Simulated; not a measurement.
Single-point calculation of InP

InP (Fm-3m, 2 atoms in the cell), computed with DFT, revPBE, plane waves, PAW, no spin polarisation.

The structure derives from an entry of the Crystallography Open Database. Figures and captions count atoms from 1; the log counts them from 0 in places.

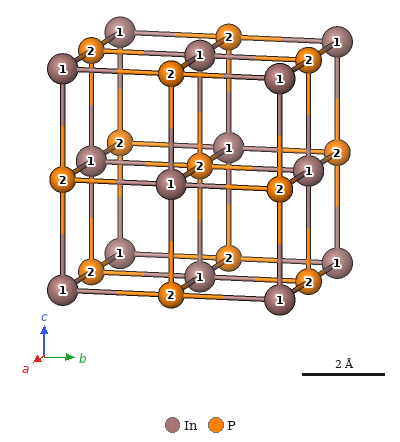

*The structure (ball-and-stick view of the cell 4 times as large as that of the calculation, set on its symmetry axes, seen slightly off an axis; atoms are numbered from 1 in the order of the input).*

Near neighbours in the crystal (not all of them lie inside the picture): In has 6 P at 2.77 Å; P has 6 In at 2.77 Å.

### Results in brief

| quantity | value |
| --- | --- |
| outcome | converged |
| space group (tolerance 0.01 Å) | Fm-3m (225) |
| electrons treated | 18 |
| free energy | −6361.8474 eV |
| Fermi energy | 9.248 eV |
| gap on the k-point mesh | none (metallic) |
| pressure | 1.36 GPa |
| largest force (length of the vector) | under 0.001 eV/Å |
| hardware | 1 thread of AMD EPYC (Zen 5), 64 GiB of memory available, shared host |
| wall time | 1.4 s |
| peak memory | 0.39 GiB |

### Notes

Settings chosen away from the usual ones: hamiltonian.xc set to revpbe (from pbe); scf.convergence.dr2_threshold set to 1e-06; basis.ecutwfc removed. Results for this metal are sensitive to the k-point mesh. The program warns: the SCF threshold is loose for the printed forces; the SCF threshold is looser than advised for the printed stress.

### Input file
```yaml
crystal:
  lattice:
    - [0.0, 2.7719816211, 2.7719816211]
    - [2.7719816211, 0.0, 2.7719816211]
    - [2.7719816211, 2.7719816211, 0.0]
  atoms:
    - { symbol: In, position: [0.0, 0.0, 0.0] }
    - { symbol: P, position: [0.5, 0.5, 0.5] }
kpoints:
  mp_grid: { grid: [14, 14, 14] }
hamiltonian:
  xc: revpbe
scf:
  occupations: { method: fermi_dirac, width: 0.15 }
  convergence: { dr2_threshold: 1.0e-06 }
output:
  forces: true
  eigenvalues: true
  stress: true
```

Launched with:
```bash
dft run input.yaml --threads 1 --pin off --max-ram 3072MiB --backend cpu --events-out ev --progress --plain --runs-dir out
```

### Log
```
Warning: scf.convergence.dr2_threshold = 1e-6 eV is looser than this run's default, which is 1e-7 eV or tighter. The error in the forces grows as the threshold's square root, so leave the key out unless less accurate forces are enough
Warning: output.stress: scf.convergence.dr2_threshold = 1e-6 eV is looser than the 2e-10 eV advised for a printed stress (1e-10 eV for each atom of the cell: 2). What an SCF threshold leaves in a stress goes as its square root, and in the free energy as the threshold itself, and one threshold admits the most on a small cell: of the crystals measured, under no hybrid functional and no lock of the moments, on runs that ended without the residual-converged pass, on stresses that held no estimate of that error, the worst erred by over 100 MPa in a component at 1e-7 eV an atom and by under 5 at 1e-10. Set scf.convergence.dr2_threshold to 2e-10 eV or tighter. The threshold is an SCF's pass mark: one that does not reach it within its budget of iterations ends unconverged, or closes short of it on a stop that the run arms, and scf.convergence.dr2_threshold's page says what that costs each kind of run
Engine: dft, x86_64-unknown-linux-gnu
Pseudopotentials: kind: paw
Pseudopotential: In, paw, valence charge 13, recommended cutoff 420 eV (normal), In.paw
Pseudopotential: P, paw, valence charge 5, recommended cutoff 420 eV (normal), P.paw
Functional definition: revPBE
  parameter kappa = 1.245
  parameter beta = 0.06672455060314922
  exchange = pbe_x(kappa = kappa, mu = beta*pi^2/3)
  correlation = pbe_c(beta = beta)
Crystal: 2 atoms, lattice volume = 42.599 Å³
Basis set: ecut = 420 eV, 869 PW (Γ), exchange–correlation on 54×54×54 points (8 copies of the dense FFT grid, shifted against one another)
Bands: 13, of which v1, the nominal top of the filled ones, is band 9 counted from 1 (8 counted from 0)
Symmetry: 48 space group operations
Space group: Fm-3m (ITA 225), of the structure as read, at distance tolerance 3.5e-5 Å
k-points: 104 of 2744
Non-local potential: In, projectors of the file, l = 0: 2, l = 1: 2, l = 2: 2, l = 3: 2
Non-local potential: P, projectors of the file, l = 0: 2, l = 1: 2, l = 2: 2
PAW form: soft (Blöchl's): semilocal exchange-correlation on the pseudo side does not see the compensation charge
PAW frozen core: In, regenerated for the run's functional, and the local potential with it (the file was generated under x = pbe(κ = 0.804, μ = 0.2195149727645171), c = pbe(β = 0.06672455060314922))
PAW frozen core: P, regenerated for the run's functional, and the local potential with it (the file was generated under x = pbe(κ = 0.804, μ = 0.2195149727645171), c = pbe(β = 0.06672455060314922))
PAW one-centre angular grid: In, 590 points (default); XC on 64 Gauss nodes
PAW one-centre angular grid: P, 110 points (default); XC on 64 Gauss nodes
Initial density: superposition of atomic densities (neutral atoms: chi_scale 0, normalization atom), corrected by the library's trained network
Initial wavefunctions: pseudopotential atomic-orbital guess
Functional: x = revpbe(κ = 1.245, μ = 0.2195149727645171), c = pbe(β = 0.06672455060314922)
SCF iter   1: F=—  HF=-6361.850126 eV  |F-HF|=—  |Δ(HF+E_count)|=         —  Δρ=3.36e-3  dr2=6.39e-3  ethr=1.77e-3  ⟨swp⟩=5.6  Hψ=8243  notcnv=0
preconditioner: auto → Kerker (q_TF=auto, 2.363 Å⁻¹)  [metal: Δε(μ)=0.055 eV  Ē_g=14.821 eV  σ=0.150 eV  W_gap=0.09  n_scr=14 (ndim 8)  ℏωp=24.1 eV  f_vac=0.000  D(μ)=0.98/eV (n_scr^D=8)]
SCF iter   2: F=—  HF=-6361.847580 eV  |F-HF|=—  |Δ(HF+E_count)|=   2.55e-3  Δρ=1.23e-3  dr2=1.06e-3  ethr=3.55e-5  ⟨swp⟩=2.5  Hψ=3145  notcnv=0
SCF iter   3: F=—  HF=-6361.847387 eV  |F-HF|=—  |Δ(HF+E_count)|=   1.93e-4  Δρ=4.66e-4  dr2=1.28e-4  ethr=5.91e-6  ⟨swp⟩=2.0  Hψ=1593  notcnv=0
SCF iter   4: F=—  HF=-6361.847398 eV  |F-HF|=—  |Δ(HF+E_count)|=   1.08e-5  Δρ=1.56e-4  dr2=1.19e-5  ethr=7.10e-7  ⟨swp⟩=2.0  Hψ=1749  notcnv=0
iter 5 did not close the SCF: its close was put off for the readings that it lacked (scf_convergence_deferred on its scf_iter line)
SCF iter   5: F=-6361.847408 eV  HF=-6361.847408 eV  |F-HF|=3.98e-7  |Δ(HF+E_count)|=   1.02e-5  Δρ=3.70e-5  dr2=8.37e-7  ethr=6.62e-8  ⟨swp⟩=2.0  Hψ=1808  notcnv=0
SCF iter   6: F=-6361.847409 eV  HF=-6361.847409 eV  |F-HF|=1.06e-8  |Δ(HF+E_count)|=   6.14e-7  Δρ=6.38e-6  dr2=1.36e-8  ethr=4.65e-9  ⟨swp⟩=4.7  Hψ=6789  notcnv=0
SCF 1 converged in 6 iterations: F = -6361.847409 eV  dr2 = 1.36e-8
  greatest PAW one-centre occupation: 0.982 electrons in one spin orbital (limit 2), on the In atom at site 0 (counted from 0), in its partial waves of l = 2
SCF converged after 6 iterations
Free energy (F): -6361.847409 eV
Harris-Foulkes:  -6361.847409 eV  (|F-HF|=1.06e-8)
Internal energy: -6361.776949 eV  (E = F + TS)
E sigma→0 (E₀):  -6361.812179 eV
Entropy (-TS):   -0.070460 eV (-35.230 meV/atom)
Fermi energy:    9.248304 eV
--- Per-component energies (eV) ---
  E_band       = -13.150419
  E_kinetic    = 311.631540
  E_local      = -1196.395328  (includes V_loc(G=0)·N_el)
  E_nonlocal   = 400.977580
  E_hartree    = 470.538840
  E_xc         = -276.358884
  E_vxc        = -158.767951  (∫ρ·V_xc dr)
  E_paw        = -4733.091761  (= ΣΔE_a)
  E_vpaw       = -311.676950  (= ΣTr[D̂ρ^β])
  E_aug_tail   = 0.000030  (compensation charges beyond the density's cutoff)
  E_ewald      = -1339.103854
  E_core_change = 0.024891  (= ΣΔE_core)
  E_smearing   = -0.070460  (= −TS)
  E_closure    = -0.000000  (closes the sum)
  Σ components = -6361.847409   (vs F -6361.847409, Δ=0.00e0)
--- Forces (eV/Å), atoms counted from 1 ---
  atom   1  In     0.00000000     0.00000000     0.00000000
  atom   2  P      0.00000000    -0.00000000     0.00000000
  max |Σ_I F_I| component: 2.27e-30 eV/Å
--- Stress (GPa, compression-positive) ---
        1.362018      -0.000000      -0.000000
       -0.000000       1.362018       0.000000
        0.000000       0.000000       1.362018
  P = ⅓ Tr σ = 1.3620 GPa (13.620 kbar)
--- Band table (eV; the first three rows and the last of 104) ---
  k-point 0: bands = ["-5.0217", "-5.0217", "-5.0037", "-5.0037", "-5.0037", "-2.7607", "8.9339", "8.9339", "8.9339", "9.7891", "16.2899", "16.2899", "16.2899"]
  k-point 1: bands = ["-5.0239", "-5.0239", "-5.0038", "-5.0006", "-5.0006", "-2.6974", "8.1218", "8.9439", "8.9439", "10.5086", "15.8580", "16.2484", "16.2484"]
  k-point 2: bands = ["-5.0317", "-5.0317", "-5.0043", "-4.9901", "-4.9901", "-2.5094", "6.9636", "8.9758", "8.9758", "11.3530", "15.2087", "15.6115", "15.6115"]
  k-point 103: bands = ["-5.2490", "-5.0224", "-4.9975", "-4.9612", "-4.8930", "0.4206", "4.6049", "5.1019", "5.6449", "11.2453", "14.2306", "15.3115", "16.5886"]
```

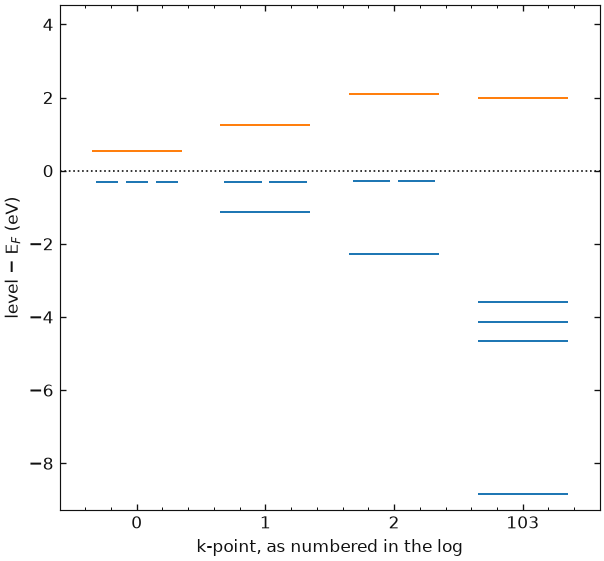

*Kohn–Sham levels near the Fermi level (dotted) at the few k-points that the log prints; levels within 0.02 eV of each other stand side by side.*

The system is metallic on the full mesh.
